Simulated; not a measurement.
# CH7NOSn: a spread of methods and bases

Aim: run CH7NOSn under a spread of inputs, and see what each costs and gives.

The runs use an electronic-structure code, Gaussian basis; the settings change from run to run.

## Step 1: The molecule

The structure was relaxed beforehand with PBE0-D4 in a triple-zeta def2 set. Sn takes a core potential in def2 sets; no spin-orbit term is included.

SMILES `[NH2][SnH2][CH2]O`, 11 atoms, charge 0, spin multiplicity 1.

Atoms are counted from 1 here; the program's logs count them from 0.

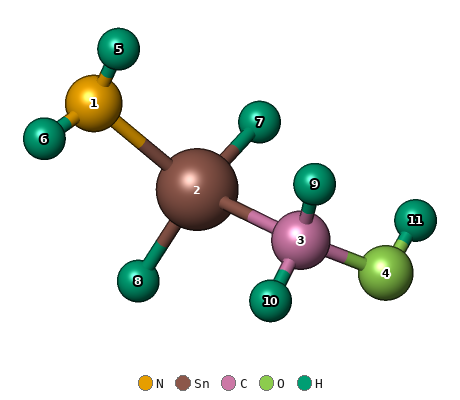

The structure; nitrogen amber, tin brown, carbon pink, oxygen green, hydrogen teal; atoms are numbered from 1 in the order of the file.

## Step 2: B97M-V/def2-mTZVPP

Options: a grid of angular degree 23.

Input file in.yaml:

```yaml
crystal:
  periodic: [false, false, false]
  atoms:
    - {symbol: N, position_ang: [-2.119794, 0.815573, 0.153831]}
    - {symbol: Sn, position_ang: [-0.631379, -0.564878, 0.294966]}
    - {symbol: C, position_ang: [1.375182, 0.212450, -0.056430]}
    - {symbol: O, position_ang: [2.299055, -0.813492, -0.368191]}
    - {symbol: H, position_ang: [-2.089348, 1.372970, -0.689998]}
    - {symbol: H, position_ang: [-2.157072, 1.451807, 0.939609]}
    - {symbol: H, position_ang: [-0.923512, -1.719639, -0.939537]}
    - {symbol: H, position_ang: [-0.792524, -1.253603, 1.848957]}
    - {symbol: H, position_ang: [1.340684, 0.987844, -0.831872]}
    - {symbol: H, position_ang: [1.732775, 0.685994, 0.858960]}
    - {symbol: H, position_ang: [2.031334, -1.232026, -1.189895]}
basis:
  gaussian: {orbitals: def2-mTZVPP, final_grid: {core_spheres: 8, valence_spheres: 7, degree: 23}}
hamiltonian: {xc: {name: B97M-V}}
output: {forces: true}
```

On the command line:

```sh
$ dft run in.yaml --threads 4 --pin off --events-out ev --progress --plain --max-ram 10444MiB
```

Standard output (excerpt; [...] marks lines left out):

```text
Functional definition: B97M-V
  name "B97M-V"
  cite "Mardirossian & Head-Gordon, J. Chem. Phys. 142, 074111 (2015) doi:10.1063/1.4907719"
  cite "Becke, J. Chem. Phys. 107, 8554 (1997) doi:10.1063/1.475007"
  cite "Vydrov & Van Voorhis, J. Chem. Phys. 133, 244103 (2010) doi:10.1063/1.3521275"
  # Of w^i u^j: cxij and so on, Table III.
[...]
  gx(w, u) = cx00 + cx01*u + cx02*u^2 + (cx10 + cx11*u)*w
  gss(w, u) = css00 + css02*u^2 + css10*w + (css32*w^3 + css42*w^4)*u^2
  gos(w, u) = cos00 + cos01*u + cos03*u^3 + cos10*w + cos32*w^3*u^2
[...]
      + integral(e_c_pw_mod_opposite_spin*gos(b97_w_opposite, b97_u_opposite)) + vv10(b, c)
1272 factors; their error is unknown
[...]
mean field -10519.64398704 eV, -386.5897860528 hartree, gradient 1.6e-5 eV, S^2 0.000000; 0 other end points of the search recorded, 0 dependent functions left out
[...]
reference -10519.64406630 eV, -386.5897889656 hartree; 25, 25 occupied and 113, 113 virtual orbitals, 1272 factors
Total energy: -10519.64406630 eV, -386.5897889656 hartree
Atom 0 at    -2.119794     0.815573     0.153831 Å, force    -0.379219     0.157476    -0.009995 eV/Å
Atom 1 at    -0.631379    -0.564878     0.294966 Å, force     0.124579    -0.055386     0.020484 eV/Å
Atom 2 at     1.375182     0.212450    -0.056430 Å, force    -0.131413     0.371195     0.045096 eV/Å
Atom 3 at     2.299055    -0.813492    -0.368191 Å, force     0.261770    -0.244171    -0.060724 eV/Å
Atom 4 at    -2.089348     1.372970    -0.689998 Å, force     0.043734     0.019527     0.150041 eV/Å
Atom 5 at    -2.157072     1.451807     0.939609 Å, force     0.045843     0.003999    -0.153828 eV/Å
Atom 6 at    -0.923512    -1.719639    -0.939537 Å, force    -0.026055    -0.110485    -0.105344 eV/Å
Atom 7 at    -0.792524    -1.253603     1.848957 Å, force    -0.025918    -0.076134     0.139299 eV/Å
Atom 8 at     1.340684     0.987844    -0.831872 Å, force     0.067860    -0.064087     0.091538 eV/Å
Atom 9 at     1.732775     0.685994     0.858960 Å, force     0.032275    -0.052859    -0.148601 eV/Å
Atom 10 at     2.031334    -1.232026    -1.189895 Å, force    -0.013456     0.050925     0.032035 eV/Å
Dipole moment:     0.015522     0.287982    -0.176098 e Å
```

It took 2.8 s on 4 threads of Arm Neoverse V2, shared host.

Largest force 0.411 eV/Å, dipole 1.62 D.

## Step 3: B3LYP5/def2-TZVPP

Edit in.yaml of step 2 so:

```diff
@@ -15,4 +15,4 @@
 basis:
-  gaussian: {orbitals: def2-mTZVPP, final_grid: {core_spheres: 8, valence_spheres: 7, degree: 23}}
-hamiltonian: {xc: {name: B97M-V}}
+  gaussian: {orbitals: def2-TZVPP}
+hamiltonian: {xc: {name: B3LYP5}}
 output: {forces: true}
```

Same command.

Standard output (excerpt; [...] marks lines left out):

```text
Functional definition: B3LYP5
  name "B3LYP5"
  cite "Stephens, Devlin, Chabalowski & Frisch, J. Phys. Chem. 98, 11623 (1994) doi:10.1021/j100096a001"
  cite "Becke, Phys. Rev. A 38, 3098 (1988) doi:10.1103/PhysRevA.38.3098"
  cite "Lee, Yang & Parr, Phys. Rev. B 37, 785 (1988) doi:10.1103/PhysRevB.37.785"
  cite "Vosko, Wilk & Nusair, Can. J. Phys. 58, 1200 (1980) doi:10.1139/p80-159"
[...]
1331 factors; their error is unknown
[...]
mean field -10518.05214657 eV, -386.5312869948 hartree, gradient 2.9e-5 eV, S^2 0.000000; 0 other end points of the search recorded, 0 dependent functions left out
[...]
reference -10518.05244435 eV, -386.5312979378 hartree; 25, 25 occupied and 216, 216 virtual orbitals, 1331 factors
Total energy: -10518.05244435 eV, -386.5312979378 hartree
Atom 0 at    -2.119794     0.815573     0.153831 Å, force    -0.217627     0.185198    -0.015443 eV/Å
Atom 1 at    -0.631379    -0.564878     0.294966 Å, force     0.011840    -0.227836     0.054000 eV/Å
Atom 2 at     1.375182     0.212450    -0.056430 Å, force     0.019521     0.418424     0.091218 eV/Å
Atom 3 at     2.299055    -0.813492    -0.368191 Å, force     0.220712    -0.230527    -0.090628 eV/Å
Atom 4 at    -2.089348     1.372970    -0.689998 Å, force    -0.024142     0.027732    -0.012668 eV/Å
Atom 5 at    -2.157072     1.451807     0.939609 Å, force    -0.023934     0.029896     0.007622 eV/Å
Atom 6 at    -0.923512    -1.719639    -0.939537 Å, force    -0.021447    -0.056401    -0.054050 eV/Å
Atom 7 at    -0.792524    -1.253603     1.848957 Å, force    -0.013703    -0.038960     0.074743 eV/Å
Atom 8 at     1.340684     0.987844    -0.831872 Å, force     0.012447    -0.034685     0.037252 eV/Å
Atom 9 at     1.732775     0.685994     0.858960 Å, force    -0.013721    -0.016924    -0.052040 eV/Å
Atom 10 at     2.031334    -1.232026    -1.189895 Å, force     0.050052    -0.055918    -0.040006 eV/Å
Dipole moment:     0.030173     0.284829    -0.177634 e Å
```

Wall time 3.8 s (4 threads of Arm Neoverse V2, shared host); peak memory 0.61 GiB.

Largest force 0.429 eV/Å, dipole 1.62 D.

## Step 4: revPBE/def2-TZVPP

This run has multiplicity 3, D3(BJ) with three-body dispersion.

Edit in.yaml of step 3 so:

```diff
@@ -16,3 +16,4 @@
   gaussian: {orbitals: def2-TZVPP}
-hamiltonian: {xc: {name: B3LYP5}}
+magnetization: {spin_polarized: true, initial_magnetization: 2}
+hamiltonian: {xc: {name: revPBE}, dispersion: d3bjatm}
 output: {forces: true}
```

Same command.

Standard output (excerpt; [...] marks lines left out):

```text
Functional definition: revPBE
  name "revPBE"
  cite "Zhang & Yang, Phys. Rev. Lett. 80, 890 (1998) doi:10.1103/PhysRevLett.80.890"
  cite "Perdew, Burke & Ernzerhof, Phys. Rev. Lett. 77, 3865 (1996) doi:10.1103/PhysRevLett.77.3865"
[...]
1287 factors; their error is unknown
[...]
mean field -10516.33797754 eV, -386.4682924448 hartree, gradient 1.8e-5 eV, S^2 2.004195; 6 other end points of the search recorded, 0 dependent functions left out
[...]
reference -10516.33805797 eV, -386.4682954003 hartree; 26, 24 occupied and 215, 217 virtual orbitals, 1287 factors
Total energy: -10516.82110707 eV, -386.4860471276 hartree
Atom 0 at    -2.119794     0.815573     0.153831 Å, force    -1.224937     0.637914    -0.163443 eV/Å
Atom 1 at    -0.631379    -0.564878     0.294966 Å, force     0.043012    -1.316708     0.506754 eV/Å
Atom 2 at     1.375182     0.212450    -0.056430 Å, force     1.812101     0.258136    -0.331860 eV/Å
Atom 3 at     2.299055    -0.813492    -0.368191 Å, force     0.429041     0.010631     0.802467 eV/Å
Atom 4 at    -2.089348     1.372970    -0.689998 Å, force    -0.363845     0.553011    -0.983853 eV/Å
Atom 5 at    -2.157072     1.451807     0.939609 Å, force    -0.340879     0.679507     0.904733 eV/Å
Atom 6 at    -0.923512    -1.719639    -0.939537 Å, force     0.206683    -0.103217    -0.160505 eV/Å
Atom 7 at    -0.792524    -1.253603     1.848957 Å, force     0.279219    -0.309208     0.150840 eV/Å
Atom 8 at     1.340684     0.987844    -0.831872 Å, force    -0.492956    -0.087225    -0.308067 eV/Å
Atom 9 at     1.732775     0.685994     0.858960 Å, force    -0.233411    -0.003926     0.420130 eV/Å
Atom 10 at     2.031334    -1.232026    -1.189895 Å, force    -0.114027    -0.318915    -0.837195 eV/Å
Dipole moment:     0.227553     0.263428    -0.301705 e Å
```

Run time: 11 s. Hardware: 4 threads of Arm Neoverse V2, shared host; peak memory 0.71 GiB.

Largest force 1.860 eV/Å, dipole 2.21 D, ⟨S²⟩ 2.004.

## Step 5: wB97X-V/def2-SVP

Set apart from the defaults: multiplicity 3, atoms shaken by 0.08 Å, the search for lower states set to off.

Input file in.yaml:

```yaml
crystal:
  periodic: [false, false, false]
  atoms:
    - {symbol: N, position_ang: [-2.265307, 0.774832, 0.080558]}
    - {symbol: Sn, position_ang: [-0.607324, -0.553235, 0.312490]}
    - {symbol: C, position_ang: [1.398405, 0.211056, -0.087170]}
    - {symbol: O, position_ang: [2.308164, -0.823471, -0.258424]}
    - {symbol: H, position_ang: [-2.219490, 1.324667, -0.651226]}
    - {symbol: H, position_ang: [-2.273594, 1.512365, 0.980331]}
    - {symbol: H, position_ang: [-0.917995, -1.736180, -1.092003]}
    - {symbol: H, position_ang: [-0.771004, -1.232450, 1.806989]}
    - {symbol: H, position_ang: [1.546119, 1.074669, -0.857280]}
    - {symbol: H, position_ang: [1.758981, 0.670903, 0.816755]}
    - {symbol: H, position_ang: [1.997260, -1.171117, -1.320987]}
basis:
  gaussian: {orbitals: def2-SVP}
magnetization: {spin_polarized: true, initial_magnetization: 2}
hamiltonian: {xc: {name: wB97X-V}}
scf: {lower_state_search: off}
```

Same command.

Standard output (excerpt; [...] marks lines left out):

```text
Functional definition: wB97X-V
  name "wB97X-V"
  cite "Mardirossian & Head-Gordon, Phys. Chem. Chem. Phys. 16, 9904 (2014) doi:10.1039/C3CP54374A"
  cite "Becke, J. Chem. Phys. 107, 8554 (1997) doi:10.1063/1.475007"
  cite "Vydrov & Van Voorhis, J. Chem. Phys. 133, 244103 (2010) doi:10.1063/1.3521275"
[...]
      + integral(e_c_pw_opposite_spin*poly(b97_u_opposite, cos0, cos1)) + vv10(b, c)
[...]
1123 factors; integrals over basis functions are off by at most 1.4e-3 eV
305 factors; integrals over basis functions are off by at most 8.3e-6 eV
[...]
mean field -10506.11349379 eV, -386.0925495973 hartree, gradient 4.9e-6 eV, S^2 2.010879; 0 other end points of the search recorded, 0 dependent functions left out
reference -10506.11349311 eV, -386.0925495724 hartree; 26, 24 occupied and 77, 79 virtual orbitals, 1123 factors
Total energy: -10506.11349311 eV, -386.0925495724 hartree
Checks for a lower state left out: stability, starts, cluster_reference, orbital_swaps, neighbouring_geometries, increment
```

Wall time 7 s (4 threads of Arm Neoverse V2, shared host); peak memory 0.27 GiB.

⟨S²⟩ 2.011.

(Part 1 of 2 ends here.)
